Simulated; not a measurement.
**Si: density, localisation and related maps**

```cif
data_structure
_symmetry_space_group_name_H-M 'P 1'
_symmetry_Int_Tables_number 1
_cell_length_a 6.7029
_cell_length_b 6.7029
_cell_length_c 3.8712
_cell_angle_alpha 90.000
_cell_angle_beta 90.000
_cell_angle_gamma 90.000
_cell_volume 173.93
loop_
_atom_site_label
_atom_site_type_symbol
_atom_site_fract_x
_atom_site_fract_y
_atom_site_fract_z
_atom_site_occupancy
Si1 Si 0.17873 0.17873 0.00000 1
Si2 Si 0.67873 0.67873 0.50000 1
Si3 Si 0.32127 0.32127 0.50000 1
Si4 Si 0.82127 0.82127 0.00000 1
Si5 Si 0.82127 0.17873 0.00000 1
Si6 Si 0.32127 0.67873 0.50000 1
Si7 Si 0.17873 0.82127 0.00000 1
Si8 Si 0.67873 0.32127 0.50000 1
```

Space group I4/mmm; a structure from a database of computed crystals, not necessarily the ambient phase; computed pressure about −2 GPa in this cell; PAW files of the earlier set (soft_1).

Theory: DFT PBEsol, scalar-relativistic, plane waves, PAW.

Core electrons are frozen (PAW), and the valence fields are smoothed inside the atomic spheres.

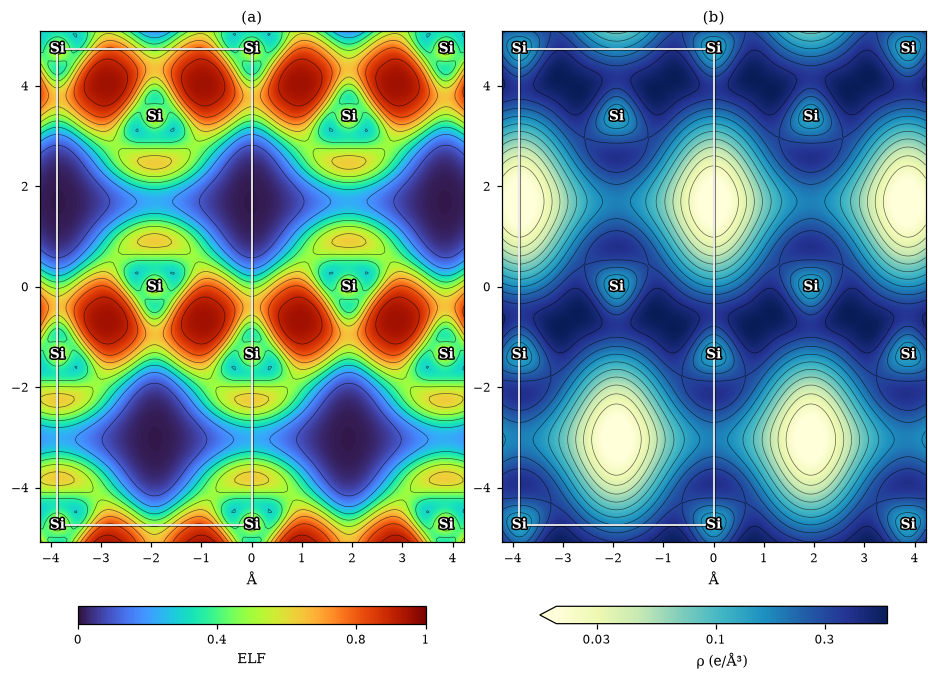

Figure 1. (a) ELF; (b) valence pseudo-density on the (110) plane of the conventional cell.

> What does the map show?

The plane passes through Si nuclei.
Si–Si (2.36 Å): ρ at the midpoint is about 0.56 e/Å³; the ELF peaks at about 0.95 between the atoms: a shared electron pair.
Between the atoms the lowest density in this plane is 0.02 e/Å³.

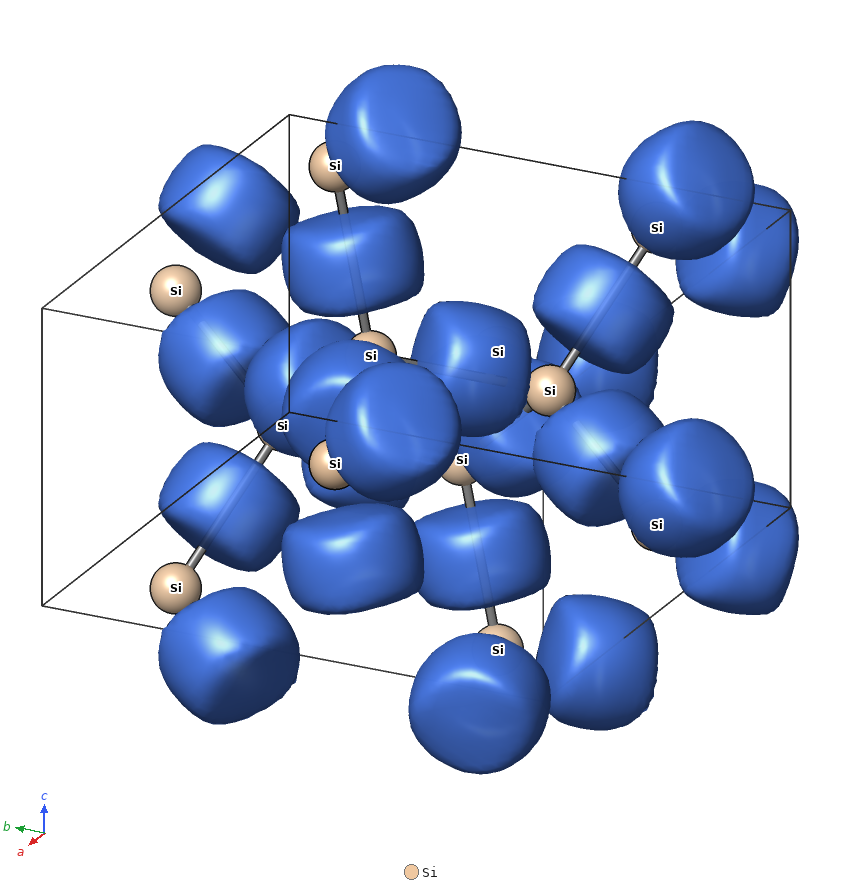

Figure 2. Isosurface of the electron localisation function at 0.7 (blue), seen at an oblique angle. Core shells and regions of very low density are left out. Sticks mark near contacts.

> Where are the electrons localised?

The surface consists of 16 regions between bonded Si–Si atoms (shared pairs), counted in one cell of 8 atoms. Any copies at cell faces, edges or corners count once.

Time and hardware: the PBEsol single point behind this (4 atoms in its input) took 16 s (wall time) on one thread of Intel Xeon Platinum 8375C (Ice Lake), with a peak memory of 0.46 GiB. The command was `dft run input.yaml --threads 1 --pin off --max-ram 2048MiB --backend cpu --events-out ev --progress --plain --runs-dir out`. The host was shared, and the program was a development build.
